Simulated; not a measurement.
# X-ray emission from the valence band of 1H-WTe₂ monolayer

1H-WTe₂ monolayer; a = 3.563 Å in the plane. An LDA calculation by the program (a plane-wave cutoff of 420 eV and 12 × 12 × 1 k-points). Each emission line was made from the density of states around the emitting atom, broadened by 0.8 eV (Gaussian, full width), by the core hole's lifetime and by 0.05 eV more for each eV of depth, for the lifetime of the hole that is left in the band, without transition matrix elements; energies count from the valence-band top, not from the core level.

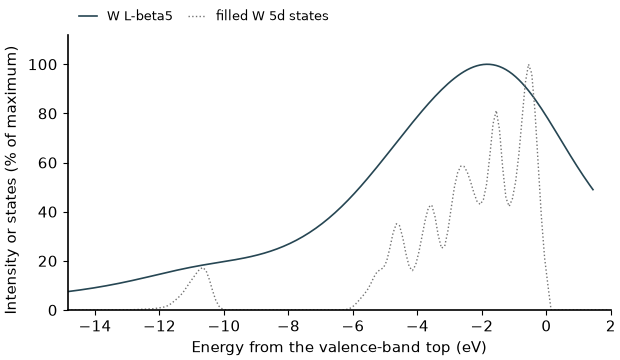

The maximum: W L-beta5 at −1.8 eV. Each line shows only some of the states around its own atom: W L-beta5 the d states of W.

Spin–orbit coupling is left out; with W and Te it would split and shift some states. The stable form of such sheets is the distorted 1T′ one, which has next to no gap.

Run time: 20 s on 2 threads of Arm Neoverse V2, shared host (SCF, states at listed k-points, fields at the nuclei and DOS, LDA, Te2W, 3 atoms, k-mesh 12×12×1, cutoff 420 eV).
